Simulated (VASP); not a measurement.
# BaTiO3 with PBEsol: from relaxation to properties, part 2 of 9

How well does PBEsol reproduce what experiment finds for BaTiO3? The cell is relaxed first, and properties follow on it. The start is a cell from a database of measured crystal structures.

VASP 6.6.1, plane waves and PAW; the level of theory is named at each step.

So far, gap on the k-mesh (eV): step 2 (relaxing cell and atoms (PBEsol)) 1.76. The relaxed cell has a = 3.968, c = 4.068 Å (conventional setting).

The database entry behind the starting cell differs from later determinations by our own check (c/a about 0.6 % short), so it need not match the best structure at ambient conditions.

### Step 3. Density, ELF and potential (PBEsol)

Level of this step: PBEsol; plane waves and PAW (Ba_sv, Ti_sv, O) (VASP).

The relaxed cell gets a fresh self-consistent run, on a basis set for its own volume, to fix the density and to check the remaining stress.

INCAR

```
SYSTEM = BaTiO3
PREC = Accurate
ENCUT = 520
EDIFF = 1E-06
NELM = 100
ISMEAR = 0
SIGMA = 0.05
LREAL = .FALSE.
ALGO = Normal
GGA = PS
NBANDS = 26
LORBIT = 11
LWAVE = .FALSE.
LCHARG = .TRUE.
ISIF = 2
LELF = .TRUE.
LVHAR = .TRUE.
```

POSCAR

```
BaTiO3
1.0
    3.9682067146      0.0000000000      0.0000000000
    0.0000000000      3.9682067146      0.0000000000
    0.0000000000      0.0000000000      4.0683841464
Ba Ti O
1 1 3
Direct
    0.0000000000      0.0000000000      0.9984746544
    0.5000000000      0.5000000000      0.4817189877
    0.5000000000      0.5000000000      0.0291996138
    0.5000000000      0.0000000000      0.5168033721
    0.0000000000      0.5000000000      0.5168033721
```

KPOINTS

```
Automatic mesh
0
Gamma
6 6 6
0 0 0
```

The projector-augmented-wave data sets are Ba_sv, Ti_sv and O (PBE family, release 64).

Started as:

```sh
mpirun -np 4 vasp_std
```

Output:

```text
[banner, memory and clock lines left out]
running    4 mpi-ranks, on    1 nodes
 distrk:  each k-point on    4 cores,    1 groups
 distr:  one band on    1 cores,    4 groups

 POSCAR found type information on POSCAR BaTiO
 POSCAR found :  3 types and       5 ions
 [... a notice as in an earlier step ...]

 LDA part: xc-table for (Slater+PW92), standard interpolation
|                                                                             |
|           W    W    AA    RRRRR   N    N  II  N    N   GGGG   !!!           |
|           W    W   A  A   R    R  NN   N  II  NN   N  G    G  !!!           |
|           W    W  A    A  R    R  N N  N  II  N N  N  G       !!!           |
|           W WW W  AAAAAA  RRRRR   N  N N  II  N  N N  G  GGG   !            |
|           WW  WW  A    A  R   R   N   NN  II  N   NN  G    G                |
|           W    W  A    A  R    R  N    N  II  N    N   GGGG   !!!           |
|                                                                             |
|     The number of bands has been changed from the values supplied in        |
|     The orbitals not found in the WAVECAR file will be initialized with     |
|     random numbers, which is usually adequate. For correlated               |
|     calculations, however, you should redo the groundstate calculation.     |
|     I found NBANDS = 26. Now, NBANDS = 28.                                  |
|                                                                             |

 POSCAR, INCAR and KPOINTS ok, starting setup
 FFT: planning ... GRIDC
 FFT: planning ... GRID_SOFT
 FFT: planning ... GRID
 WAVECAR not read
 entering main loop
       N       E                     dE             d eps       ncg     rms          rms(c)
DAV:   1     0.435521239754E+03    0.43552E+03   -0.20721E+04  2240   0.154E+03
DAV:   2    -0.473423893931E+01   -0.44026E+03   -0.41746E+03  2544   0.430E+02
DAV:   3    -0.497773345141E+02   -0.45043E+02   -0.44663E+02  3124   0.135E+02
DAV:   4    -0.520102187875E+02   -0.22329E+01   -0.22280E+01  3396   0.257E+01
DAV:   5    -0.520696875124E+02   -0.59469E-01   -0.59457E-01  3040   0.346E+00    0.233E+01
DAV:   6    -0.422415517437E+02    0.98281E+01   -0.51415E+01  3224   0.664E+01    0.990E+00
DAV:   7    -0.421698767720E+02    0.71675E-01   -0.93887E+00  3004   0.223E+01    0.708E+00
DAV:   8    -0.419941915457E+02    0.17569E+00   -0.78591E-01  2724   0.838E+00    0.294E+00
DAV:   9    -0.420217034045E+02   -0.27512E-01   -0.22844E-01  3068   0.335E+00    0.131E+00
DAV:  10    -0.420022023905E+02    0.19501E-01   -0.11047E-01  2664   0.346E+00    0.306E-01
DAV:  11    -0.420016813039E+02    0.52109E-03   -0.50577E-03  2892   0.513E-01    0.874E-02
DAV:  12    -0.420014753502E+02    0.20595E-03   -0.61298E-04  2656   0.206E-01    0.438E-02
DAV:  13    -0.420014420164E+02    0.33334E-04   -0.21214E-04  2972   0.145E-01    0.231E-02
DAV:  14    -0.420014382235E+02    0.37929E-05   -0.55867E-05  2988   0.517E-02    0.842E-03
DAV:  15    -0.420014384990E+02   -0.27556E-06   -0.11033E-05  2960   0.290E-02    0.898E-03
DAV:  16    -0.420014379711E+02    0.52791E-06   -0.49864E-06  2200   0.229E-02
   1 F= -.42001438E+02 E0= -.42001438E+02  d E =-.377248E-15
```

It took 21 s on 4 MPI ranks of Intel Xeon Platinum 8259CL at 2.50GHz (Skylake/Cascade Lake), shared host; peak memory 0.56 GiB; 76 s of CPU time.

Parts of OUTCAR (step 3):

```text
  LATTYP: Found a simple tetragonal cell.
 ALAT       =     3.9682067146
 C/A-ratio  =     1.0252450134

The static configuration has the point symmetry C_4v.

 Found     40 irreducible k-points:

   k-points           NKPTS =     40   k-points in BZ     NKDIM =     40   number of bands    NBANDS=     28

   ENCUT  =  520.0 eV  38.22 Ry    6.18 a.u.   7.38  7.38  7.56*2*pi/ulx,y,z

   NELECT =      40.0000    total number of electrons

 E-fermi :   4.0689

 k-point     1 :       0.0000    0.0000    0.0000
  band No.  band energies     occupation
    ...
     16       2.3400      2.00000
     17       2.5456      2.00000
     18       3.2641      2.00000
     19       3.3792      2.00000
     20       3.3792      2.00000
     21       5.5725      0.00000
     22       5.9756      0.00000
     23       5.9756      0.00000
     24       7.9522      0.00000
     25       8.0648      0.00000
    ...

 k-point     2 :       0.1667    0.0000    0.0000
  band No.  band energies     occupation
    ...
     16       2.1184      2.00000
     17       2.3841      2.00000
     18       2.8263      2.00000
     19       3.1098      2.00000
     20       3.2404      2.00000
     21       5.9783      0.00000
     22       6.1367      0.00000
     23       6.2255      0.00000
     24       8.0353      0.00000
     25       8.6450      0.00000
    ...

  Total       -0.0251674     -0.0251674     -0.0118135      0.0000000      0.0000000      0.0000000
  in kB       -0.6294157     -0.6294157     -0.2954476      0.0000000      0.0000000      0.0000000
  external PRESSURE =      -0.5180930 kB  Pullay stress =       0.0000000 kB

  energy-cutoff  :      520.00
  volume of cell :       64.06
      direct lattice vectors                 reciprocal lattice vectors
     3.968206715  0.000000000  0.000000000     0.252003001  0.000000000  0.000000000
     0.000000000  3.968206715  0.000000000     0.000000000  0.252003001  0.000000000
     0.000000000  0.000000000  4.068384146     0.000000000  0.000000000  0.245797831

 POSITION                                       TOTAL-FORCE (eV/Angst)
 -----------------------------------------------------------------------------------
      0.00000      0.00000      4.06218        -0.000000     -0.000000     -0.003529
      1.98410      1.98410      1.95982         0.000000      0.000000      0.001710
      1.98410      1.98410      0.11880         0.000000      0.000000      0.005203
      1.98410      0.00000      2.10255         0.000000     -0.000000     -0.001692
      0.00000      1.98410      2.10255         0.000000     -0.000000     -0.001692
 -----------------------------------------------------------------------------------
    total drift:                                0.000000      0.000000      0.000234

  FREE ENERGIE OF THE ION-ELECTRON SYSTEM (eV)
  ---------------------------------------------------
  free  energy   TOTEN  =       -42.0014379711 eV

  energy  without entropy=      -42.0014379711  energy(sigma->0) =      -42.00143797

 total charge
# of ion       s       p       d       tot
------------------------------------------
    1        2.003   5.634   0.339   7.975
    2        2.223   6.283   1.771  10.276
    3        1.564   3.449   0.000   5.013
    4        1.559   3.453   0.000   5.011
    5        1.559   3.453   0.000   5.011
--------------------------------------------------
tot          8.907  22.271   2.110  33.287

[... 3 parts as in an earlier step ...]

[... 6 further parts left out ...]
```

Numbers from this step:

```
SCF cycles   : 16
bands        : 28
Fermi energy : 4.069 eV
pressure     : -0.05181 GPa
```

Valence electrons inside each PAW sphere by angular momentum. Sphere charges, by row:

| atom | s (e) | p (e) | d (e) | tot (e) |
| --- | --- | --- | --- | --- |
| Ba1 | 2.003 | 5.634 | 0.339 | 7.975 |
| Ti2 | 2.223 | 6.283 | 1.771 | 10.28 |
| O3 | 1.564 | 3.449 | 0 | 5.013 |
| O4 | 1.559 | 3.453 | 0 | 5.011 |
| O5 | 1.559 | 3.453 | 0 | 5.011 |

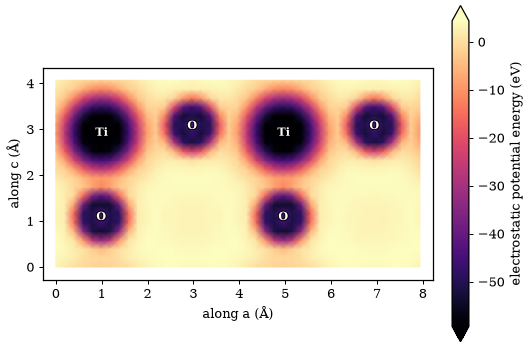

Electrostatic potential energy in the ac plane at fractional y = 0.500, with atoms of Ti and O within 0.2 Å of it. With pseudopotentials it is smooth inside the atoms' cores, unlike the true potential. The map starts off the cell's origin, so that atoms lie inside it.

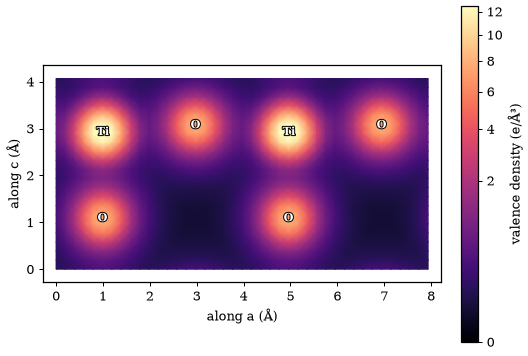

Valence density in the ac plane at fractional y = 0.500, with atoms of Ti and O within 0.2 Å of it. It is the smooth field of the valence electrons, not physical close to the nuclei. The map starts off the cell's origin, so that atoms lie inside it. The colour scale is stretched toward low values.

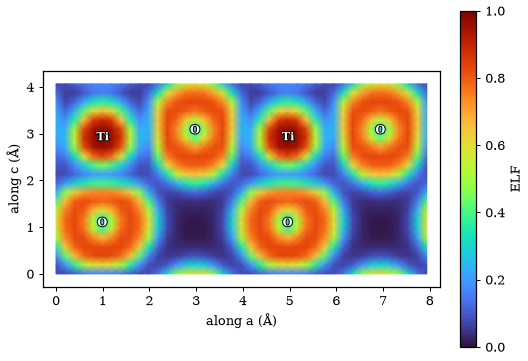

ELF in the ac plane at fractional y = 0.500, with atoms of Ti and O within 0.2 Å of it. It is the smooth field of the valence electrons, not physical close to the nuclei. The map starts off the cell's origin, so that atoms lie inside it.

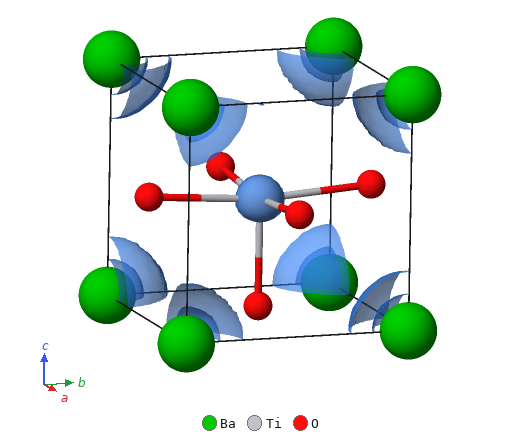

Surface of ELF = 0.85.

In this run the pressure is -0.05 GPa, small enough to go on.

### Step 4. Bands along the symmetry lines (PBEsol)

Levels along the symmetry lines show where the bands peak and cross; KPOINTS_OPT computes them in the converged potential.

INCAR

```
SYSTEM = BaTiO3
PREC = Accurate
ENCUT = 520
EDIFF = 1E-06
NELM = 100
ISMEAR = 0
SIGMA = 0.05
LREAL = .FALSE.
ALGO = Normal
GGA = PS
NBANDS = 35
LORBIT = 11
LWAVE = .FALSE.
LCHARG = .FALSE.
KPAR = 4
```

POSCAR is that of step 3.

KPOINTS is that of step 3.

KPOINTS_OPT

```
Line mode
16
Line-mode
Reciprocal
  0.00000000   0.00000000   0.00000000 GAMMA
  0.00000000   0.50000000   0.00000000 X

  0.00000000   0.50000000   0.00000000 X
  0.50000000   0.50000000   0.00000000 M

  0.50000000   0.50000000   0.00000000 M
  0.00000000   0.00000000   0.00000000 GAMMA

  0.00000000   0.00000000   0.00000000 GAMMA
  0.00000000   0.00000000   0.50000000 Z

  0.00000000   0.00000000   0.50000000 Z
  0.00000000   0.50000000   0.50000000 R

  0.00000000   0.50000000   0.50000000 R
  0.50000000   0.50000000   0.50000000 A

  0.50000000   0.50000000   0.50000000 A
  0.00000000   0.00000000   0.50000000 Z

  0.00000000   0.50000000   0.00000000 X
  0.00000000   0.50000000   0.50000000 R

  0.50000000   0.50000000   0.00000000 M
  0.50000000   0.50000000   0.50000000 A
```

Started as:

```sh
mpirun -np 4 vasp_std
```

Output:

```text
[banner, memory and clock lines left out]
running    4 mpi-ranks, on    1 nodes
 distrk:  each k-point on    1 cores,    4 groups
 distr:  one band on    1 cores,    1 groups

 POSCAR found type information on POSCAR BaTiO
 POSCAR found :  3 types and       5 ions
 [... a notice as in an earlier step ...]

 LDA part: xc-table for (Slater+PW92), standard interpolation
 POSCAR, INCAR and KPOINTS ok, starting setup
 FFT: planning ... GRIDC
 FFT: planning ... GRID_SOFT
 FFT: planning ... GRID
 WAVECAR not read
 entering main loop
       N       E                     dE             d eps       ncg     rms          rms(c)
DAV:   1     0.397750816850E+03    0.39775E+03   -0.19891E+04  2800   0.124E+03
DAV:   2    -0.974495838043E+01   -0.40750E+03   -0.37779E+03  3013   0.355E+02
DAV:   3    -0.503427042594E+02   -0.40598E+02   -0.39987E+02  3895   0.111E+02
DAV:   4    -0.520346517137E+02   -0.16919E+01   -0.16836E+01  4020   0.190E+01
DAV:   5    -0.520705878080E+02   -0.35936E-01   -0.35916E-01  3681   0.240E+00    0.233E+01
DAV:   6    -0.425740397582E+02    0.94965E+01   -0.27595E+01  3507   0.531E+01    0.101E+01
DAV:   7    -0.421736036495E+02    0.40044E+00   -0.58606E+00  3234   0.181E+01    0.724E+00
DAV:   8    -0.420060734276E+02    0.16753E+00   -0.80925E-01  3372   0.796E+00    0.248E+00
DAV:   9    -0.420541314646E+02   -0.48058E-01   -0.18057E-01  3919   0.258E+00    0.213E+00
DAV:  10    -0.420101750366E+02    0.43956E-01   -0.28495E-01  3050   0.484E+00    0.667E-01
DAV:  11    -0.420013299200E+02    0.88451E-02   -0.26998E-02  3288   0.155E+00    0.112E-01
DAV:  12    -0.420014291064E+02   -0.99186E-04   -0.86293E-04  3462   0.196E-01    0.382E-02
DAV:  13    -0.420014422177E+02   -0.13111E-04   -0.64380E-05  3433   0.543E-02    0.155E-02
DAV:  14    -0.420014386487E+02    0.35690E-05   -0.13329E-05  4081   0.252E-02    0.874E-03
DAV:  15    -0.420014381924E+02    0.45622E-06   -0.26514E-06  3052   0.108E-02
   1 F= -.42001438E+02 E0= -.42001438E+02  d E =-.159078E-17
 Start KPOINTS_OPT (optional k-point list driver)
k-point batch [1-40\144]
       N       E                     dE             ncg
DAV:   1     0.863845181806E+03   -0.34595E+05     2800
DAV:   2    -0.144739772331E+05   -0.15338E+05     3041
DAV:   3    -0.160605834235E+05   -0.15866E+04     3997
DAV:   4    -0.161256875744E+05   -0.65104E+02     3976
DAV:   5    -0.161270204979E+05   -0.13329E+01     3417
DAV:   6    -0.161270446666E+05   -0.24169E-01     3675
DAV:   7    -0.161270452897E+05   -0.62312E-03     3436
DAV:   8    -0.161270453115E+05   -0.21792E-04     2956
DAV:   9    -0.161270453124E+05   -0.87411E-06     2499
[...]
k-point batch [121-144\144]
       N       E                     dE             ncg
DAV:   1     0.169290847294E+05   -0.32761E+05     1680
DAV:   2     0.766023126709E+04   -0.92689E+04     1782
DAV:   3     0.664442736405E+04   -0.10158E+04     2526
DAV:   4     0.660143894598E+04   -0.42988E+02     2213
DAV:   5     0.660032774212E+04   -0.11112E+01     2238
DAV:   6     0.660030816057E+04   -0.19582E-01     2147
DAV:   7     0.660030761399E+04   -0.54658E-03     2216
DAV:   8     0.660030759684E+04   -0.17145E-04     1770
DAV:   9     0.660030759637E+04   -0.47869E-06     1439
```

Elapsed: 57 s, on 4 MPI ranks; peak memory 1.1 GiB.

From OUTCAR (step 4):

```text
The static configuration has the point symmetry C_4v.

 Found     40 irreducible k-points:

   k-points           NKPTS =     40   k-points in BZ     NKDIM =     40   number of bands    NBANDS=     35

   NELECT =      40.0000    total number of electrons

 E-fermi :   4.0943

 k-point     1 :       0.0000    0.0000    0.0000
  band No.  band energies     occupation
    ...
     16       2.3404      2.00000
     17       2.5457      2.00000
     18       3.2645      2.00000
     19       3.3795      2.00000
     20       3.3795      2.00000
     21       5.5727      0.00000
     22       5.9758      0.00000
     23       5.9758      0.00000
     24       7.9524      0.00000
     25       8.0651      0.00000
    ...

 k-point     2 :       0.1667    0.0000    0.0000
  band No.  band energies     occupation
    ...
     16       2.1187      2.00000
     17       2.3843      2.00000
     18       2.8266      2.00000
     19       3.1100      2.00000
     20       3.2407      2.00000
     21       5.9785      0.00000
     22       6.1369      0.00000
     23       6.2258      0.00000
     24       8.0356      0.00000
     25       8.6453      0.00000
    ...

  Total       -0.0343807     -0.0343807     -0.0201738      0.0000000     -0.0000000      0.0000000
  in kB       -0.8598338     -0.8598338     -0.5045299      0.0000000     -0.0000000      0.0000000
  external PRESSURE =      -0.7413991 kB  Pullay stress =       0.0000000 kB

 POSITION                                       TOTAL-FORCE (eV/Angst)
 -----------------------------------------------------------------------------------
      0.00000      0.00000      4.06218         0.000000      0.000000     -0.003483
      1.98410      1.98410      1.95982        -0.000000     -0.000000      0.001768
      1.98410      1.98410      0.11880        -0.000000      0.000000      0.004777
      1.98410      0.00000      2.10255        -0.000000      0.000000     -0.001531
      0.00000      1.98410      2.10255         0.000000      0.000000     -0.001531
 -----------------------------------------------------------------------------------
    total drift:                                0.000000      0.000000     -0.000111

  FREE ENERGIE OF THE ION-ELECTRON SYSTEM (eV)
  ---------------------------------------------------
  free  energy   TOTEN  =       -42.0014381924 eV

  energy  without entropy=      -42.0014381924  energy(sigma->0) =      -42.00143819

 total charge
# of ion       s       p       d       tot
------------------------------------------
    1        2.003   5.634   0.339   7.976
    2        2.223   6.283   1.771  10.276
    3        1.564   3.449   0.000   5.013
    4        1.559   3.453   0.000   5.011
    5        1.559   3.453   0.000   5.011
--------------------------------------------------
tot          8.907  22.271   2.110  33.287

[... 7 parts as in an earlier step ...]

[... 5 further parts left out ...]
```

Numbers from this step:

| Item | Value |
| --- | --- |
| SCF cycles | 15 |
| bands | 35 |
| Fermi energy | 4.094 eV |
| pressure | -0.07414 GPa |
| least gap on mesh and path | 1.760 eV |
| least direct gap on mesh and path | 2.192 eV |

Electronic bands along the path, in eV, zero at the valence-band top; v1 is the highest filled band, c1 the lowest empty one:

| point | v4 | v3 | v2 | v1 | c1 | c2 | c3 | c4 |
| --- | --- | --- | --- | --- | --- | --- | --- | --- |
| Γ | -1.27 | -0.55 | -0.43 | -0.43 | 1.76 | 2.16 | 2.16 | 4.14 |
| X | -1.96 | -1.77 | -1.24 | -1.05 | 2.29 | 3.55 | 3.62 | 4.18 |
| M | -1.89 | -1.06 | -1.06 | -0.08 | 3.65 | 3.65 | 4.01 | 4.58 |
| Γ | -1.27 | -0.55 | -0.43 | -0.43 | 1.76 | 2.16 | 2.16 | 4.14 |
| Z | -2.07 | -2.07 | -0.74 | -0.74 | 1.92 | 3.56 | 3.56 | 4.14 |
| R | -1.80 | -1.03 | -0.99 | -0.33 | 3.57 | 3.59 | 3.92 | 4.96 |
| A | -2.53 | -0.24 | -0.24 | 0.00 | 4.19 | 4.19 | 4.24 | 6.32 |
| Z | -2.07 | -2.07 | -0.74 | -0.74 | 1.92 | 3.56 | 3.56 | 4.14 |
| jump to X | -1.96 | -1.77 | -1.24 | -1.05 | 2.29 | 3.55 | 3.62 | 4.18 |
| R | -1.80 | -1.03 | -0.99 | -0.33 | 3.57 | 3.59 | 3.92 | 4.96 |
| jump to M | -1.89 | -1.06 | -1.06 | -0.08 | 3.65 | 3.65 | 4.01 | 4.58 |
| A | -2.53 | -0.24 | -0.24 | 0.00 | 4.19 | 4.19 | 4.24 | 6.32 |

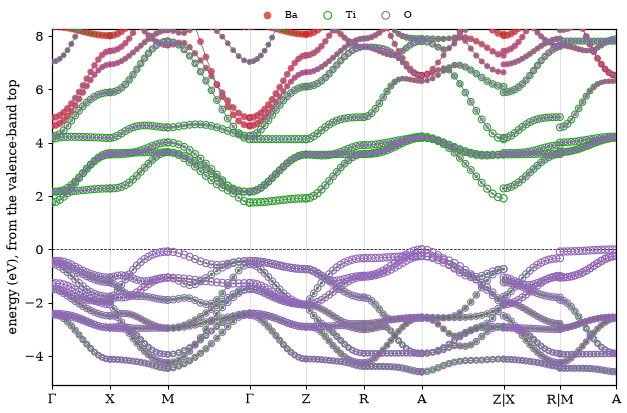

Electronic bands along the path; dots are coloured as in the legend, and their area grows with the weight.

The path finds the gap of the mesh within 0.02 eV, so the mesh comes close to both band edges.

(Continued in part 3 of 9.)

[Lines on the potential files, build, host, timing and source positions are cut from VASP's logs without a mark.]

[Logs are printed without paths, hosts, clocks, repeated set-up lines and the standing remarks that a program may print on its own settings, such as how far it seeks lower states.]

[Hosts, paths, dates, database ids (printed as entryN), source tags and the programs' standing remarks are cut or masked in the printed files.]

[A measured line is paired with the nearest computed mode of its activity, which favours agreement.]

[In band tables of VASP the shares of atoms and orbitals are scaled to a sum of 1 inside the atoms' spheres.]
